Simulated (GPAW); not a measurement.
# SF4 (sulfur tetrafluoride) at revPBE/plane waves (scalar-relativistic datasets)

Aim: the atomisation energy of SF4 (sulfur tetrafluoride). 

Program for the calculation: GPAW 26.7.0.

1 further run of the same task is left out (it didn't finish). Runs told in other sessions of the task aren't counted.

**Experimental background.**

From NIST CCCBDB, for the gas: dipole moment 0.63 D.

The results are compared with them further down.

## 1. The structure to begin with

SF4: 5 atoms, total charge 0, spin state singlet. SMILES: `FS(F)(F)F`. The coordinates come from a PBE0-D4/def2-TZVP relaxation.

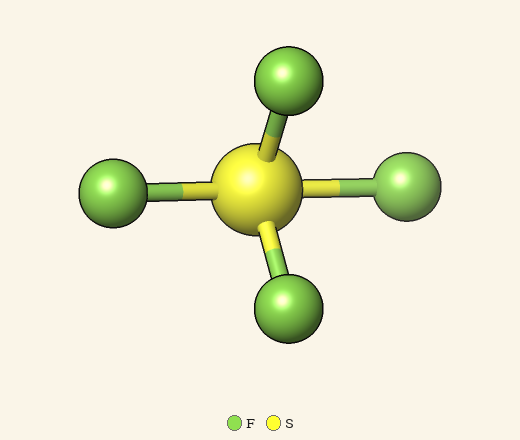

The structure, seen from a chosen angle (fluorine green, sulfur yellow).

## 2. The atomisation energy at revPBE/plane waves (scalar-relativistic datasets)

atomise.py

```python
from ase import Atoms
from gpaw import GPAW, PW

# Structure
system = Atoms(['F', 'S', 'F', 'F', 'F'],
    positions=[[ -0.561200,  -0.228000,   1.172800],
               [  0.064000,  -0.357400,  -0.243000],
               [  1.536700,  -0.462000,   0.491400],
               [ -1.440100,  -0.077300,  -0.858200],
               [  0.400600,   1.124600,  -0.563100]])
system.center(vacuum=4.5)

# Ground state
calc = GPAW(mode=PW(600), xc='revPBE', maxiter=100, symmetry='off', txt='-')
system.calc = calc

e = system.get_potential_energy()
e_mol = {'revPBE': e}

# Spin-polarised atoms
e_atom = {}
for symbol in sorted(set(system.symbols)):
    atom = Atoms(symbol, cell=system.cell, pbc=system.pbc)
    atom.center()
    atom.calc = GPAW(mode=PW(600),
                     xc='revPBE',
                     maxiter=150,
                     symmetry='off',
                     hund=True,
                     txt=f'{symbol}_atom.txt')
    e = atom.get_potential_energy()
    e_atom[symbol] = {'revPBE': e}

atomisation = {xc: sum(e_atom[x][xc] for x in system.symbols) - e_mol[xc] for xc in e_mol}
for xc, de in atomisation.items():
    print(f'{xc:32} {de:9.3f} eV')
```

The run is started by

```
$ python3 -u atomise.py | tee atomise.out
```

What it wrote:

```text
__  _  _
 | _ |_)|_||  |
 |__||  | ||/\| - 26.7.0

units:  Angstrom and eV
cores:  1
OpenMP: False

Versions:
  Python: 3.12.14
  ASE:    3.29.0
  Numpy:  2.5.5
  Scipy:  1.18.1
  Libxc:  7.0.0

        _gpaw.cpython-312-aarch64-linux-gnu.so

Input parameters:
  mode=PW(ecut=600.0),
  maxiter=100,
  symmetry=Symmetry(point_group=False, time_reversal=False),
  xc=XC(name='revPBE')

Diagonalizing LCAO Hamiltonian
Converting LCAO to pw mode
        .----------------------------.
       /|                            |
      / |                            |
     /  |                            |
    /   |                            |
   /    |                            |
  /     |                            |
 *      |                            |
 |      |                            |
 |      |                            |
 |      |        F                   |
 |      |          SF F              |
 |      |      F                     |
 |      |                            |
 |      .----------------------------.
 |     /                            /
 |    /                            /
 |   /                            /
 |  /                            /
 | /                            /
 |/                            /
 *----------------------------*

Atoms  # Å, Bohr magnetons
|   | symbol |        x |        y |        z |    initial magnetic moments |
|---|--------|----------|----------|----------|-----------------------------|
| 0 |      F | 5.378900 | 4.734000 | 6.531000 | ( 0.0000,  0.0000,  0.0000) |
| 1 |      S | 6.004100 | 4.604600 | 5.115200 | ( 0.0000,  0.0000,  0.0000) |
| 2 |      F | 7.476800 | 4.500000 | 5.849600 | ( 0.0000,  0.0000,  0.0000) |
| 3 |      F | 4.500000 | 4.884700 | 4.500000 | ( 0.0000,  0.0000,  0.0000) |
| 4 |      F | 6.340700 | 6.086600 | 4.795100 | ( 0.0000,  0.0000,  0.0000) |

Unit cell  # Å
| periodic |         x |         y |         z |   lengths |    angles |
|----------|-----------|-----------|-----------|-----------|-----------|
|       no | 11.976800 |  0.000000 |  0.000000 | 11.976800 | 90.000000 |
|       no |  0.000000 | 10.586600 |  0.000000 | 10.586600 | 90.000000 |
|       no |  0.000000 |  0.000000 | 11.031000 | 11.031000 | 90.000000 |

Number of symmetries: 1
Symmetry operations  # r_c * U_cc + t_c -> r_c
|   | kind |            matrix            |
|---|------|------------------------------|
| 0 |  E   |  1, 0, 0,  0, 1, 0,  0, 0, 1 |

BZ-sampling:
  Number of BZ points: 1
  Number of IBZ points: 1

  Monkhorst-Pack size: [1, 1, 1]
  Monkhorst-Pack shift: [0, 0, 0]

K-points  # in reciprocal-cell coordinates
|   |                                coordinates |     weight |
|---|--------------------------------------------|------------|
| 0 | (  0.00000000,   0.00000000,   0.00000000) | 1.00000000 |

Plane wave coefficients: 23347
Cutoff: 600.0 eV

Spin-components: 1 (collinear spins)
Bands:           20
Projectors:      25
Spin-degeneracy: 2
Datatype:        float64

  Storage: CPU
  Wave functions: 7_471_040 bytes (7_471_040 per core)
  Projectors: 8_965_248 bytes (8_965_248 per core)

Parallelization:
  kpt:    1
  domain: 1
  band:   1

Density:
  Valence electrons: 34.0
  Components: 1
  Grid points: [70 60 63]
  Charge: 0.0  # |e|

Potential:
  Grid points: [70 60 63]

species:
  F:
    name:    Fluorine
    Z:       9.0
    valence: 7
    core:    2
    charge:  0.0  # [|e|]
    file:    F.revPBE.gz
    compensation charges:
      type: gauss
      rc: 0.20  # [Å]
      lmax: 2
    cutoffs:
      filter: 1.14  # [Å]
      core: 0.74  # [Å]
    projectors
    | kind |    occ | energy [eV] | rcut [Å] |
    |------|--------|-------------|----------|
    |   2s |  2.000 |     -29.933 |    0.635 |
    |   2p |  5.000 |     -11.043 |    0.635 |
    |    s |        |      -2.721 |    0.635 |
    |    p |        |      16.168 |    0.635 |
    |    d |        |       0.000 |    0.635 |

    Using partial waves for F as LCAO basis

  S:
    name:    Sulfur
    Z:       16.0
    valence: 6
    core:    10
    charge:  0.0  # [|e|]
    file:    S.revPBE.gz
    compensation charges:
      type: gauss
      rc: 0.24  # [Å]
      lmax: 2
    cutoffs:
      filter: 1.77  # [Å]
      core: 1.66  # [Å]
    projectors
    | kind |    occ | energy [eV] | rcut [Å] |
    |------|--------|-------------|----------|
    |   3s |  2.000 |     -17.230 |    0.974 |
    |   3p |  4.000 |      -6.978 |    0.979 |
    |    s |        |       9.981 |    0.974 |
    |    p |        |      20.234 |    0.979 |
    |    d |        |       0.000 |    0.900 |

    Using partial waves for S as LCAO basis

Reference energy: -21723.700411  # eV

eigensolver:
  PPCG
  Converge bands: occupied
  niter=2

density mixing:
  MSR1-Mixer
  Pratt-step length: 0.05
  Maximum mixing coefficient: 0.75
  Old densities: 10
  SVD Regularization: 0.005
  Good broyden scale: 1.0
  Trust region scale: 1.0
  Backstep threshold: 4.0
  History deletion threshold: 6.0
  Fourier metric: weight=20.0, sigma=0.015

occupation numbers:
  # Zero width

poisson solver:
  ecut: 4800.0  # eV

xc functional:
  name: revPBE with 2 nearest neighbor stencil

Initialization done in: 1.157 s

convergence criteria:
- Maximum [total energy] change in last 3 cyles: 0.0005 eV / valence electron
- Maximum integral of absolute [dens]ity change: 0.0001 electrons / valence electron
- Maximum integral of absolute [eigenst]ate change: 4e-08 eV^2 / valence electron
maximum number of iterations: 100

SCF iterations
|iter     |     time |      energy | eigst |  dens |
|---------|----------|-------------|-------|-------|
|iter:   1| 00:00:02 |  -20.780839 | +0.06 |       |
|iter:   2| 00:00:03 |  -20.111583 | -1.53 | -1.01 |
|iter:   3| 00:00:05 |  -18.109926 | -0.27 | -1.06 |
|iter:   4| 00:00:06 |  -18.110621 | -2.45 | -1.58 |
|iter:   5| 00:00:08 |  -18.114174c| -3.02 | -1.88 |
|iter:   6| 00:00:09 |  -18.113743c| -3.53 | -2.64 |
|iter:   7| 00:00:11 |  -18.113786c| -4.88 | -3.01 |
|iter:   8| 00:00:12 |  -18.113793c| -6.28 | -3.56 |
|iter:   9| 00:00:14 |  -18.113793c| -6.90 | -4.00c|
|iter:  10| 00:00:15 |  -18.113794c| -8.02c| -4.70c|

Converged in 10 steps
SCF loop duration: 13.703 s (1.370 s/step)
Energy contributions relative to reference atoms: (reference = -21723.700411)

Energy contributions:
  Kinetic:          28.636669
  Coulomb:         -25.197572
  Zero:              0.978249
  External:          0.000000
  Xc:              -22.531139
  Entropy:           0.000000
  Spinorbit:         0.000000
  ----------------------------
  Free energy:     -18.113794
  Extrapolated:    -18.113794

dipole moment: (0.015283, -0.086220, -0.058265)  # |e|*Ang

Fermi level: -5.188
Eigenvalues  # (at kpt = [0.000, 0.000, 0.000])
| band index |      eig [eV] | occ [0-2] |
|------------|---------------|-----------|
|          0 |       -33.718 |     2.000 |
|        ... |               |           |
|          9 |       -12.059 |     2.000 |
|         10 |       -11.515 |     2.000 |
|         11 |       -11.392 |     2.000 |
|         12 |       -10.188 |     2.000 |
|         13 |        -9.919 |     2.000 |
|         14 |        -9.518 |     2.000 |
|         15 |        -9.327 |     2.000 |
|         16 |        -7.824 |     2.000 |
|         17 |        -2.551 |     0.000 |
|         18 |        -0.422 |     0.000 |
|         19 |         0.469 |     0.000 |

Gap: 5.272 eV
Transition (v -> c):
  (s=0, k=0, n=16, [0.00, 0.00, 0.00]) -> (s=0, k=0, n=17, [0.00, 0.00, 0.00])
No difference between direct/indirect transitions
vacuum-level: 0.383  # V
revPBE                              14.412 eV
```

Wall time 35 s (1 thread of Arm Neoverse V2, shared host); peak memory 1.1 GiB.

## 3. What came out

Level: revPBE/plane waves (scalar-relativistic datasets).

| quantity | value |
| --- | --- |
| energy as printed (from the program's reference atoms) | -18.1138 eV |
| dipole moment | 0.51 D |
| HOMO energy (shifted to the vacuum level, unlike the log) | -8.21 eV |
| LUMO energy (shifted to the vacuum level, unlike the log) | -2.93 eV |
| HOMO–LUMO gap | 5.27 eV |
| atomisation energy (program's own) | 14.41 eV |

In words: The measured dipole moment is 0.63 D (NIST CCCBDB); the computed value is 0.12 D (20 %) too low.
